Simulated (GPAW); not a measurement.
# Optical response of a layer of WS2 (model structure)

Aim: how much light one layer of WS2 (model structure) absorbs, and at which energies. The structure is a model built here, which may or may not match a known phase. The cell given below was relaxed beforehand with the unnamed code.

Main program and level: GPAW 26.7.0; DFT, PBE, plane-wave PAW (GPAW data sets), scalar-relativistic, RPA, optical limit.

**1. Starting point**

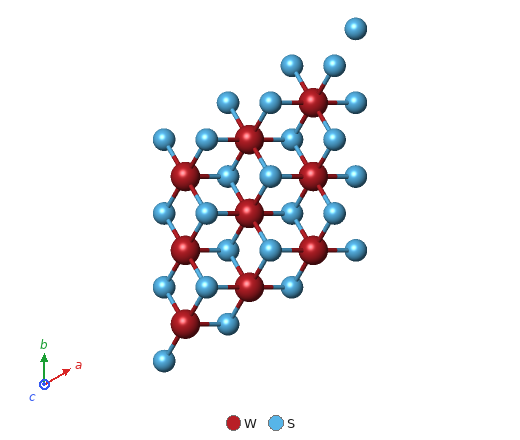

Start, viewed from above; tungsten red, sulfur blue. 3×3×1 cells are drawn. Bonds to atoms that aren't drawn are left out. Some periodic images of atoms are drawn too.

The cell holds 3 atoms: 1 W and 2 S. Its edges and angles: a = 3.212 Å, b = 3.212 Å, c = 19.057 Å, α = 90.0°, β = 90.0°, γ = 60.0°. All Mo replaced by W in a single layer of MoS2. Vacuum lies along c.

Structure file:

```cif
data_structure
_symmetry_space_group_name_H-M 'P 1'
_symmetry_Int_Tables_number 1
_cell_length_a 3.2124
_cell_length_b 3.2124
_cell_length_c 19.0575
_cell_angle_alpha 90.000
_cell_angle_beta 90.000
_cell_angle_gamma 60.000
_cell_volume 170.32
loop_
_atom_site_label
_atom_site_type_symbol
_atom_site_fract_x
_atom_site_fract_y
_atom_site_fract_z
_atom_site_occupancy
W1 W 0.33333 0.33333 0.50000 1
S2 S 0.00000 0.00000 0.41732 1
S3 S 0.66667 0.66667 0.58268 1
```

**2. Bands for the response**

At the fixed density, many empty bands are solved on the mesh of the response, since the spectrum sums over them.

This step: DFT, PBE, plane-wave PAW (GPAW data sets), scalar-relativistic, bands at fixed density (GPAW 26.7.0).

nscf.py

```python
from ase.dft.bandgap import bandgap
from gpaw import GPAW, FermiDirac

calc = GPAW('gs.gpw').fixed_density(kpts={'size': (24, 24, 1), 'gamma': True}, nbands=38, convergence={'bands': 32},
                                    occupations=FermiDirac(0.05), txt='nscf.txt')
print('gap (eV)', bandgap(calc, output=None)[0])
print('direct gap (eV)', bandgap(calc, direct=True, output=None)[0])
calc.write('full.gpw', mode='all')
```

Run with:

```bash
OMP_NUM_THREADS=1 python nscf.py
```

Numbers of over 12 decimals in the logs are rounded to 6 here.

Output:

```text
Diagonalizing LCAO Hamiltonian
Converting LCAO to pw mode
convergence criteria:
- Maximum integral of absolute [eigenst]ate change: 4e-08 eV^2 / valence electron
maximum number of iterations: 150

SCF iterations
|iter     |      energy | eigst |  dens |
|iter:   1||             | +2.82 |       |
|iter:   2||             | +1.33 |       |
|iter:   3||             | +0.14 |       |
|iter:   4||             | -0.89 |       |
|iter:   5||             | -1.78 |       |
|iter:   6||             | -2.54 |       |
|iter:   7||             | -3.41 |       |
|iter:   8||             | -4.16 |       |
|iter:   9||             | -4.98 |       |
|iter:  10||             | -5.72 |       |
|iter:  11||             | -6.51 |       |
|iter:  12||             | -7.17 |       |
|iter:  13||             | -7.71c|       |
SCF steps: 13
  __  _  _
 | _ |_)|_||  |
 |__||  | ||/\| - 26.7.0

Versions:
  Python: 3.12.14
  ASE:    3.29.0
  Numpy:  2.5.5
  Scipy:  1.18.1
  Libxc:  7.0.0

Input parameters:
  mode=PW(ecut=500.0),
  convergence={'bands': 32},
  gpts=array([ 18,  18, 100]),
  kpts=MonkhorstPack(size=(24, 24, 1), gamma=True),
  maxiter=150,
  nbands=38,
  occupations=Occupations(name='fermi-dirac', width=0.05, fixmagmom=False),
  parallel={},
  xc=XC(name='PBE')

--- standard output ---
gap (eV) 0.0
direct gap (eV) 0.0
```

Elapsed: 3.1 min, on 1 thread of Arm Neoverse V2, shared host; peak memory 0.41 GiB.

**3. Dielectric function, RPA**

Local fields let the induced charge screen the field inside the cell, which as a rule lowers ε, most along directions where the density is uneven.

This step: DFT, PBE, plane-wave PAW (GPAW data sets), scalar-relativistic, RPA, optical limit (GPAW 26.7.0).

df.py

```python
from gpaw.response.df import DielectricFunction

df = DielectricFunction('full.gpw', frequencies={'type': 'nonlinear', 'domega0': 0.03, 'omega2': 8},
                        ecut=50,
                        eta=0.1,
                        nbands=32,
                        truncation='2D',
                        rate=0.2,
                        txt='df.txt')
for direction in ['x', 'z']:
    df.get_polarizability(xc='RPA', direction=direction, filename=f'df_{direction}.csv')
```

Run with:

```bash
OMP_NUM_THREADS=1 python df.py
```

Output:

```text
Using integrator: PointIntegrator
NonLinearFrequencyDescriptor(from 0.000 to 89.005 eV, 530 points)
Nonperiodic BCs:  [False False  True]
Using integrator: PointIntegrator
NonLinearFrequencyDescriptor(from 0.000 to 89.005 eV, 530 points)
Nonperiodic BCs:  [False False  True]
Using integrator: PointIntegrator

Calculating chi0 body with:
    Ground state adapter containing:
    Number of spins: 1
    Number of kpoints: 576
    Number of irreducible kpoints: 61
    Number of completely occupied states: 12
    Number of partially occupied states: 15

    Linear response parametrization:
    q_c: [0.0, 0.0, 0.0]
    Number of frequency points: 530
    Planewave cutoff: 50.0
    Number of bands: 32
    Number of planewaves: 123
    Broadening (eta): 0.1

Integrating chi0 body.

Symmetries of q_c:
    Direct symmetries (Uq -> q): 6
    Indirect symmetries (TUq -> q): 6
In total 12 allowed symmetries.

61 groups of equivalent kpoints. 89.409722% reduction.

Integral kind: spectral function

Calculating chi0 optical extensions with:
    Ground state adapter containing:
    Number of spins: 1
    Number of kpoints: 576
    Number of irreducible kpoints: 61
    Number of completely occupied states: 12
    Number of partially occupied states: 15

    Linear response parametrization:
    Number of frequency points: 530
    Planewave cutoff: 50.0
    Number of bands: 32
    Number of planewaves: 123
    Broadening (eta): 0.1
Integrating chi0 head and wings.

Symmetries of q_c:
    Direct symmetries (Uq -> q): 6
    Indirect symmetries (TUq -> q): 6
In total 12 allowed symmetries.

61 groups of equivalent kpoints. 89.409722% reduction.

Integral kind: spectral function wings

Calculating drude chi0 with:
    Number of frequency points:530
    Plasma frequency decay rate: 0.2 eV

    Ground state adapter containing:
    Number of spins: 1
    Number of kpoints: 576
    Number of irreducible kpoints: 61
    Number of completely occupied states: 12
    Number of partially occupied states: 15

Symmetries of q_c:
    Direct symmetries (Uq -> q): 6
    Indirect symmetries (TUq -> q): 6
In total 12 allowed symmetries.

61 groups of equivalent kpoints. 89.409722% reduction.

Integral kind: intraband
Plasma frequency:
[[2.34+0.j 0.  +0.j 0.  -0.j]
 [0.  +0.j 2.34+0.j 0.  +0.j]
 [0.  -0.j 0.  +0.j 0.02+0.j]]
```

The job ended after 31 s (1 thread; peak memory 0.65 GiB).

Read-outs, printed or worked out from the files:

```
strongest absorbance peak : 6.677 eV
peak absorbance           : 17.24 %
```

The absorbance of the free sheet, E ∥ x has structure finer than the step of the table below, so its rows give means over 0.5 eV, whole bins alone (the curve runs from 0.619 to 10.9 eV). Peaks (eV: height): 1.04: 11.2, 5.17: 15.9, 6.66: 17.2, 9.09: 12.3, 10.03: 10.9.

The absorbance of the free sheet, E ∥ x by photon energy; means over each step:

```csv
photon energy (eV),"absorbance of the free sheet, E ∥ x (%)"
1.0,9.63
1.5,5.84
2.0,4.04
2.5,4.44
3.0,4.69
3.5,5.66
4.0,5.50
4.5,8.13
5.0,13.3
5.5,13.5
6.0,13.2
6.5,15.8
7.0,15.1
7.5,11.4
8.0,8.01
8.5,9.59
9.0,11.5
9.5,10.1
10.0,10.6
10.5,9.61
```

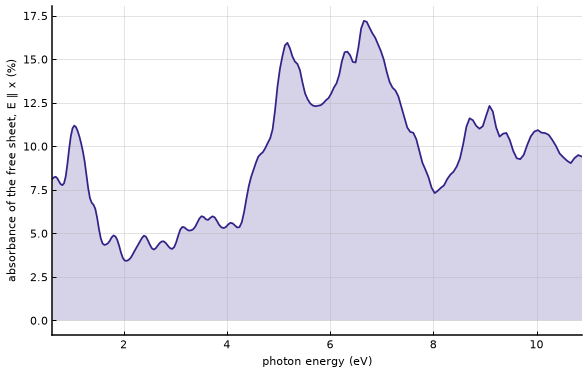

Absorbance of the free sheet, E ∥ x against photon energy.

The Im polarisability per area has structure finer than the step of the table below, so its rows give means over 0.5 eV, whole bins alone (the curve runs from 0.619 to 10.9 eV). Peaks (eV: height): E ∥ x 1.01: 19.4, 5.17: 5.81; E ∥ z 4.70: 0.0285, 7.44: 0.106, 9.48: 0.0825.

Table of Im polarisability per area by photon energy; means over each step:

| photon energy (eV) | E ∥ x (Å) | E ∥ z (Å) |
| --- | --- | --- |
| 1.0 | 16.9 | 0.00312 |
| 1.5 | 6.76 | 0.00167 |
| 2.0 | 3.35 | 0.00160 |
| 2.5 | 2.93 | 0.00352 |
| 3.0 | 2.58 | 0.00887 |
| 3.5 | 2.70 | 0.0103 |
| 4.0 | 2.29 | 0.0115 |
| 4.5 | 3.09 | 0.0181 |
| 5.0 | 4.86 | 0.0191 |
| 5.5 | 4.51 | 0.0351 |
| 6.0 | 3.99 | 0.0340 |
| 6.5 | 4.59 | 0.0319 |
| 7.0 | 4.06 | 0.0436 |
| 7.5 | 2.72 | 0.0876 |
| 8.0 | 1.72 | 0.0540 |
| 8.5 | 1.97 | 0.0637 |
| 9.0 | 2.28 | 0.0703 |
| 9.5 | 1.86 | 0.0786 |
| 10.0 | 1.86 | 0.0640 |
| 10.5 | 1.60 | 0.0609 |

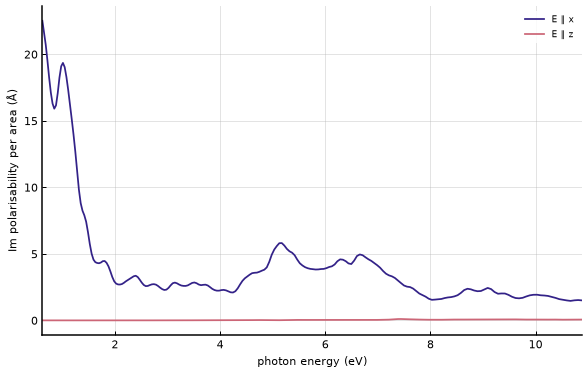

Im polarisability per area against photon energy.

The Re polarisability per area by photon energy:

```csv
photon energy (eV),E ∥ x (Å),E ∥ z (Å)
1.0,-2.17,0.371
1.5,-6.15,0.373
2.0,-1.74,0.376
2.5,-0.129,0.382
3.0,1.30,0.385
3.5,1.42,0.388
4.0,1.77,0.390
4.5,2.91,0.404
5.0,2.96,0.398
5.5,0.0137,0.410
6.0,0.604,0.402
6.5,0.110,0.413
7.0,-1.65,0.437
7.5,-1.85,0.402
8.0,-1.28,0.401
8.5,-0.373,0.416
9.0,-0.678,0.425
9.5,-1.14,0.413
10.0,-0.910,0.416
10.5,-1.12,0.431
```

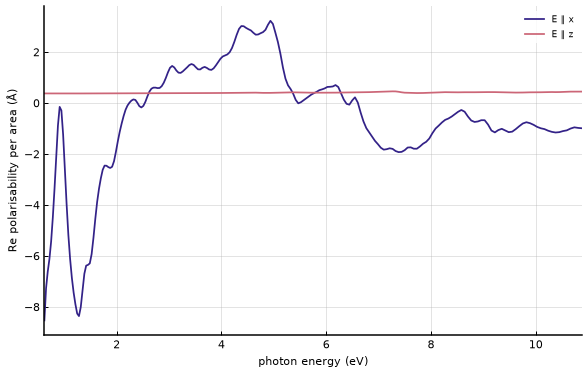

Re polarisability per area against photon energy.

**4. Outcome**

| Quantity | Value |
| --- | --- |
| strongest absorbance peak | 6.68 eV |
| peak absorbance | 17.2 % |

In words: At this level (PBE, RPA) the WS2 sheet is metallic or nearly so and absorbs 4.2 % of green light at normal incidence. In the base run the highest peak of the absorbance, the carriers’ rise at the lowest energies apart, is 17.2 % of normally incident light, at 6.68 eV (E ∥ x, up to 11 eV). The carriers' damping of 0.2 eV is typed, not computed; it shapes the response at the lowest energies. The run has no spin polarisation; magnetic order or correlation, untested here, could change the spectrum. Spin-orbit coupling is left out although heavy atoms are present. The sum runs over mesh points, so small or evenly spaced maxima can still be ripples of the mesh. The curves end at 11 eV, about where the summed bands run out. GPAW gives the polarisability directly, with the Coulomb interaction cut off across the sheet. In this version of GPAW the matrix elements of the optical limit are incomplete, which can lower ε − 1 by up to a tenth where first-row anions or d states rule, and shift it by more in d metals. GPAW's carrier term has the form −ωp²/(ω + i·rate)², which damps like twice the rate and fails at low energy, so the curves leave the lowest energies out.

[Machine, clock and banner lines and Python warnings are left out of the logs.]

[Logs are printed without paths, hosts, clocks, repeated set-up lines and the standing remarks that a program may print on its own settings, such as how far it seeks lower states.]

[Hosts, paths, dates, database ids (printed as entryN), source tags and the programs' standing remarks are cut or masked in the printed files.]
